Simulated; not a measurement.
# TaHCl (quartet): correlated methods under varied settings at distance Ta1–Cl2 = 2.046 Å

What do other methods and options give for TaHCl (quartet) at this geometry, and how long do they take?

Computed with an electronic-structure code, Gaussian basis. Level: the settings change from run to run.

30 further runs of the same task are left out: 7 for a known fault of the program, 1 for a mislabelled method, 16 that didn't finish, 6 set aside as unsound or not needed.

## (1) The geometry

The geometry derives from a PBE0/def2-TZVP stationary point (not a proven minimum). One bond is set to the value named and the two fragments are kept rigid. No spin-orbit coupling is included. Elements past krypton take def2 core potentials.

3 atoms, charge 0, spin multiplicity 4.

Atoms are counted from 1 here; the program's logs count them from 0.

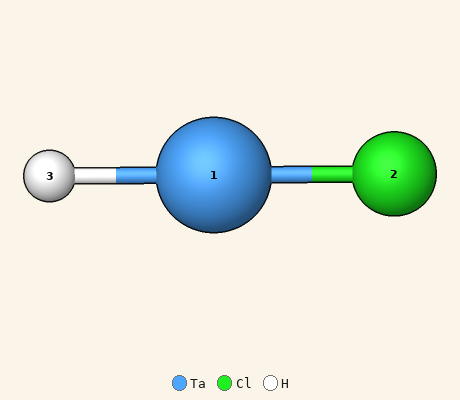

The geometry (tantalum blue, chlorine green, hydrogen white); atoms are numbered from 1 in the order of the file.

As a file:

```tsv
atom	x (Å)	y (Å)	z (Å)
Ta1	0.0000	0.0000	0.0612
Cl2	0.0000	0.0000	-1.9848
H3	0.0000	0.0000	1.9237
```

## (2) HF/def2-SVP

in.yaml

```yaml
crystal:
  periodic: [false, false, false]
  atoms:
    - {symbol: Ta, position_ang: [0.000000, 0.000000, 0.061167]}
    - {symbol: Cl, position_ang: [0.000000, 0.000000, -1.984833]}
    - {symbol: H, position_ang: [0.000000, 0.000000, 1.923667]}
basis:
  gaussian: {orbitals: def2-SVP}
magnetization: {spin_polarized: true, initial_magnetization: 3}
hamiltonian: {xc: hf}
scf: {lower_state_search: off}
output: {orbitals: {seedname: orbitals}}
```

Run with:

```bash
$ dft run in.yaml --threads 1 --pin off --events-out ev --progress --plain --max-ram 2393MiB
```

The program printed:

```text
Functional definition: HF
  name "HF"
  cite "Fock, Z. Phys. 61, 126 (1930) doi:10.1007/BF01340294"
  parent pbe
  exchange = exact_x
  correlation = 0
these checks for a lower state are left out or cut short: stability, starts, cluster_reference, orbital_swaps, neighbouring_geometries, increment
528 factors; integrals over basis functions are off by at most 1.1e-3 eV
mean field evaluation 1: about -14047.0287 eV, gradient 1.0e1 eV
mean field evaluation 2: about -14047.0381 eV, gradient 1.0e1 eV
mean field evaluation 4: about -14048.4045 eV, gradient 2.1e0 eV
mean field evaluation 8: about -14048.5139 eV, gradient 1.4e-1 eV
mean field -14048.51435977 eV, -516.2733802967 hartree, gradient 2.8e-6 eV, S^2 3.763314; 0 other end points of the search recorded, 0 dependent functions left out
reference -14048.51435977 eV, -516.2733802967 hartree; 17, 14 occupied and 38, 41 virtual orbitals, 528 factors
Total energy: -14048.51435977 eV, -516.2733802967 hartree
Checks for a lower state left out: stability, starts, cluster_reference, orbital_swaps, neighbouring_geometries, increment
```

Wall time 0.33 s (1 thread of Arm Neoverse V2, shared host).

From the report: ⟨S²⟩ of the determinant 3.763 (pure quartet: 3.75).

## (3) HF/def2-mTZVP

in.yaml, as its differences from that of step 2:

```diff
@@ -7,6 +7,6 @@
 basis:
-  gaussian: {orbitals: def2-SVP}
+  gaussian: {orbitals: def2-mTZVP}
 magnetization: {spin_polarized: true, initial_magnetization: 3}
 hamiltonian: {xc: hf}
-scf: {lower_state_search: off}
-output: {orbitals: {seedname: orbitals}}
+accuracy: high
+output: {forces: true, orbitals: {seedname: orbitals}}
```

Launched as before.

The program printed:

```text
Functional definition: HF
  name "HF"
  cite "Fock, Z. Phys. 61, 126 (1930) doi:10.1007/BF01340294"
  parent pbe
  exchange = exact_x
  correlation = 0
1169 factors; integrals over basis functions are off by at most 1.0e-7 eV
mean field evaluation 1: about -14050.9843 eV, gradient 1.0e1 eV
mean field evaluation 2: about -14050.9853 eV, gradient 1.0e1 eV
mean field evaluation 4: about -14052.3479 eV, gradient 2.2e0 eV
mean field evaluation 8: about -14052.4648 eV, gradient 1.6e-1 eV
mean field evaluation 16: about -14050.4039 eV, gradient 6.7e0 eV
mean field evaluation 32: about -14052.4144 eV, gradient 5.8e-1 eV
mean field evaluation 64: about -14051.1367 eV, gradient 6.0e0 eV
mean field -14052.46545620 eV, -516.4185804122 hartree, gradient 1.4e-8 eV, S^2 3.766513; 2 other end points of the search recorded, 0 dependent functions left out
the calculation of the forces begins
reference -14052.46545620 eV, -516.4185804122 hartree; 17, 14 occupied and 44, 47 virtual orbitals, 1169 factors
Total energy: -14052.46545620 eV, -516.4185804122 hartree
Atom 0 at     0.000000     0.000000     0.061167 Å, force    -0.000000     0.000000     8.528399 eV/Å
Atom 1 at     0.000000     0.000000    -1.984833 Å, force     0.000000    -0.000000    -9.345472 eV/Å
Atom 2 at     0.000000     0.000000     1.923667 Å, force    -0.000000     0.000000     0.817073 eV/Å
Dipole moment:     0.000000    -0.000000    -0.243252 e Å
```

Wall time 3.2 s (1 thread of Arm Neoverse V2, shared host).

From the report: ⟨S²⟩ of the determinant 3.767 (pure quartet: 3.75).

## (4) MP2 on UHF/def2-SVP

in.yaml, as its differences from that of step 3:

```diff
@@ -7,6 +7,5 @@
 basis:
-  gaussian: {orbitals: def2-mTZVP}
+  gaussian: {orbitals: def2-SVP}
 magnetization: {spin_polarized: true, initial_magnetization: 3}
-hamiltonian: {xc: hf}
-accuracy: high
-output: {forces: true, orbitals: {seedname: orbitals}}
+correlation: {method: mp2, electrons: outside_noble_gas}
+output: {forces: true}
```

Same command.

The program printed:

```text
Functional definition: HF
  name "HF"
  cite "Fock, Z. Phys. 61, 126 (1930) doi:10.1007/BF01340294"
  parent pbe
  exchange = exact_x
  correlation = 0
528 factors; integrals over basis functions are off by at most 1.1e-3 eV
mean field evaluation 1: about -14047.0287 eV, gradient 1.0e1 eV
mean field evaluation 2: about -14047.0381 eV, gradient 1.0e1 eV
mean field evaluation 4: about -14048.4045 eV, gradient 2.1e0 eV
mean field evaluation 8: about -14048.5139 eV, gradient 1.4e-1 eV
mean field evaluation 16: about -14048.5127 eV, gradient 1.2e-1 eV
mean field evaluation 32: about -14047.5744 eV, gradient 1.7e-1 eV
mean field -14048.51435977 eV, -516.2733802967 hartree, gradient 2.8e-6 eV, S^2 3.763314; 7 other end points of the search recorded, 0 dependent functions left out
9 core orbitals not correlated: weight in the atoms' cores, before any rotation towards them, 0.984 or more for the frozen orbitals, at most 0.012 for the correlated occupied ones
reference -14048.51435977 eV, -516.2733802967 hartree; 8, 5 occupied and 38, 41 virtual orbitals, 528 factors
second order -5.69246139 eV of doubles, -0.00000000 eV of singles
the calculation of the forces begins
Total energy: -14054.20682116 eV, -516.4825743942 hartree
Atom 0 at     0.000000     0.000000     0.061167 Å, force    -0.000000     0.000000     7.863184 eV/Å
Atom 1 at     0.000000     0.000000    -1.984833 Å, force     0.000000    -0.000000    -8.463401 eV/Å
Atom 2 at     0.000000     0.000000     1.923667 Å, force    -0.000000     0.000000     0.600217 eV/Å
Dipole moment:    -0.000000     0.000000    -0.411817 e Å
```

It took 1.6 s on 1 thread of Arm Neoverse V2, shared host.

From the report: ⟨S²⟩ of the determinant 3.763 (pure quartet: 3.75).

## (5) MP2 on UHF/def2-SVP

in.yaml, as its differences from that of step 4:

```diff
@@ -10,2 +10,4 @@
 correlation: {method: mp2, electrons: outside_noble_gas}
+accuracy: high
+scf: {lower_state_search: full}
 output: {forces: true}
```

Launched as before.

The program printed:

```text
Functional definition: HF
  name "HF"
  cite "Fock, Z. Phys. 61, 126 (1930) doi:10.1007/BF01340294"
  parent pbe
  exchange = exact_x
  correlation = 0
1065 factors; integrals over basis functions are off by at most 3.9e-9 eV
mean field evaluation 1: about -14046.9431 eV, gradient 1.0e1 eV
mean field evaluation 2: about -14047.0302 eV, gradient 1.0e1 eV
mean field evaluation 4: about -14048.4003 eV, gradient 2.1e0 eV
mean field evaluation 8: about -14048.5140 eV, gradient 1.3e-1 eV
mean field evaluation 16: about -14048.5145 eV, gradient 1.2e-7 eV
mean field evaluation 32: about -14048.4933 eV, gradient 5.0e-1 eV
mean field evaluation 64: about -14048.2864 eV, gradient 5.0e0 eV
mean field evaluation 96: about -14045.7790 eV, gradient 6.3e-1 eV
mean field evaluation 128: about -14048.3379 eV, gradient 4.5e0 eV
mean field evaluation 160: about -14045.7831 eV, gradient 1.4e0 eV
mean field evaluation 192: about -14048.4922 eV, gradient 3.8e-1 eV
mean field evaluation 224: about -14032.1373 eV, gradient 2.9e1 eV
mean field evaluation 256: about -14045.7896 eV, gradient 2.1e-6 eV
mean field -14048.51446027 eV, -516.2733839899 hartree, gradient 2.0e-8 eV, S^2 3.763314; 15 other end points of the search recorded, 0 dependent functions left out
9 core orbitals not correlated: weight in the atoms' cores, before any rotation towards them, 0.984 or more for the frozen orbitals, at most 0.012 for the correlated occupied ones
reference -14048.51446027 eV, -516.2733839899 hartree; 8, 5 occupied and 38, 41 virtual orbitals, 1065 factors
second order -5.69247474 eV of doubles, -0.00000000 eV of singles
the calculation of the forces begins
Total energy: -14054.20693501 eV, -516.4825785780 hartree
Atom 0 at     0.000000     0.000000     0.061167 Å, force     0.000000     0.000000     7.863048 eV/Å
Atom 1 at     0.000000     0.000000    -1.984833 Å, force    -0.000000    -0.000000    -8.463286 eV/Å
Atom 2 at     0.000000     0.000000     1.923667 Å, force     0.000000     0.000000     0.600238 eV/Å
Dipole moment:    -0.000000     0.000000    -0.411814 e Å
```

It took 5.5 s on 1 thread of Arm Neoverse V2, shared host.

From the report: ⟨S²⟩ of the determinant 3.763 (pure quartet: 3.75).

## (6) CCSD/def2-SVP

in.yaml

```yaml
crystal:
  periodic: [false, false, false]
  atoms:
    - {symbol: Ta, position_ang: [0.000000, 0.000000, 0.061167]}
    - {symbol: Cl, position_ang: [0.000000, 0.000000, -1.984833]}
    - {symbol: H, position_ang: [0.000000, 0.000000, 1.923667]}
basis:
  gaussian: {orbitals: def2-SVP}
magnetization: {spin_polarized: false, initial_magnetization: 3}
hamiltonian: {xc: {name: PBE0}}
correlation: {method: ccsd, electrons: valence, diis_vectors: 12}
accuracy: high
```

Launched as before.

The program printed:

```text
Functional definition: PBE0
  name "PBE0"
  cite "Adamo & Barone, J. Chem. Phys. 110, 6158 (1999) doi:10.1063/1.478522"
  cite "Perdew, Burke & Ernzerhof, Phys. Rev. Lett. 77, 3865 (1996) doi:10.1103/PhysRevLett.77.3865"
  parent pbe
  parameter a = 0.25
  parameter kappa = 0.804
  parameter beta = 0.06672455060314922
  exchange = (1 - a)*pbe_x(kappa = kappa, mu = beta*pi^2/3) + a*exact_x
  correlation = pbe_c(beta = beta)
1065 factors; integrals over basis functions are off by at most 3.9e-9 eV
mean field evaluation 1: about -14078.3868 eV, gradient 1.1e1 eV
mean field evaluation 2: about -14078.4719 eV, gradient 1.1e1 eV
mean field evaluation 4: about -14078.9077 eV, gradient 4.0e0 eV
mean field evaluation 8: about -14078.9579 eV, gradient 5.6e-2 eV
mean field evaluation 16: about -14078.9579 eV, gradient 1.2e-5 eV
mean field evaluation 32: about -14078.8678 eV, gradient 8.0e-1 eV
mean field -14078.95791332 eV, -517.3921602542 hartree, gradient 1.1e-8 eV, S^2 3.750000; 6 other end points of the search recorded, 0 dependent functions left out
mean field evaluation 64: about -14047.0302 eV, gradient 1.0e1 eV
mean field evaluation 96: about -14048.5128 eV, gradient 1.3e-1 eV
mean field evaluation 128: about -14047.5750 eV, gradient 4.6e-3 eV
5 core orbitals not correlated: weight in the atoms' cores, before any rotation towards them, 1.000 or more for the frozen orbitals, at most 0.000 for the correlated occupied ones
reference -14048.00532575 eV, -516.2546736414 hartree; 12, 9 occupied and 38, 41 virtual orbitals, 1065 factors
second order -9.53627525 eV of doubles, -0.36394599 eV of singles
cycle   1  -9.71952075 eV  change    1.7e-1 eV  update   9.0e-2
cycle   2  -9.94230037 eV  change   -2.2e-1 eV  update   3.6e-2
cycle   3  -10.01204014 eV  change   -7.0e-2 eV  update   1.3e-2
cycle   4  -10.01340838 eV  change   -1.4e-3 eV  update   5.6e-3
cycle   5  -10.01291071 eV  change    5.0e-4 eV  update   2.8e-3
cycle   6  -10.01339970 eV  change   -4.9e-4 eV  update   1.1e-3
cycle   7  -10.01383327 eV  change   -4.3e-4 eV  update   5.5e-4
cycle   8  -10.01396693 eV  change   -1.3e-4 eV  update   2.2e-4
cycle   9  -10.01391468 eV  change    5.2e-5 eV  update   7.6e-5
cycle  10  -10.01390689 eV  change    7.8e-6 eV  update   2.6e-5
cycle  11  -10.01391121 eV  change   -4.3e-6 eV  update   1.2e-5
cycle  12  -10.01391153 eV  change   -3.2e-7 eV  update   5.7e-6
cycle  13  -10.01391123 eV  change    3.0e-7 eV  update   2.4e-6
cycle  14  -10.01391181 eV  change   -5.8e-7 eV  update   1.2e-6
cycle  15  -10.01391182 eV  change   -1.5e-8 eV  update   4.8e-7
cycle  16  -10.01391186 eV  change   -3.8e-8 eV  update   1.8e-7
cycle  17  -10.01391181 eV  change    5.2e-8 eV  update   6.1e-8
cycle  18  -10.01391180 eV  change    5.3e-9 eV  update   2.8e-8
cycle  19  -10.01391179 eV  change    1.0e-8 eV  update   8.2e-8
cycle  20  -10.01391176 eV  change    3.0e-8 eV  update   3.5e-8
cycle  21  -10.01391176 eV  change    2.6e-9 eV  update   1.3e-8
cycle  22  -10.01391176 eV  change    2.9e-9 eV  update   4.7e-9
cycle  23  -10.01391176 eV  change   4.1e-10 eV  update   1.3e-9
Total energy: -14058.01923751 eV, -516.6226781108 hartree
```

Run time: 22 s. Hardware: 1 thread of Arm Neoverse V2, shared host; peak memory 0.27 GiB.

From the report: correlation -10.0139 eV; T1 0.014; largest double amplitude 0.04. The orbitals are Kohn-Sham ones, so correlation energy and T1 don't compare with those on Hartree-Fock orbitals.

## (7) The runs in one table

```tsv
level	correlated	functions	energy (eV)	time
HF/def2-SVP		55	-14048.5144	0.33 s
HF/def2-mTZVP		61	-14052.4655	3.2 s
MP2 on UHF/def2-SVP	outside noble gas	55	-14054.2068	1.6 s
MP2 on UHF/def2-SVP	outside noble gas	55	-14054.2069	5.5 s
CCSD/def2-SVP (on PBE0 orbitals)	valence	55	-14058.0192	22 s
```

## (8) Outcome

```
quantity                                   value
    runs                                       5
quickest                     HF/def2-SVP, 0.33 s
 slowest  CCSD/def2-SVP (on PBE0 orbitals), 22 s
```

What this shows: Total energies in different bases, with other cores or another treatment of relativity can't be set against each other. CCSD/def2-SVP (on PBE0 orbitals) took 65 times as long as HF/def2-SVP; the jobs differ in more than the method.
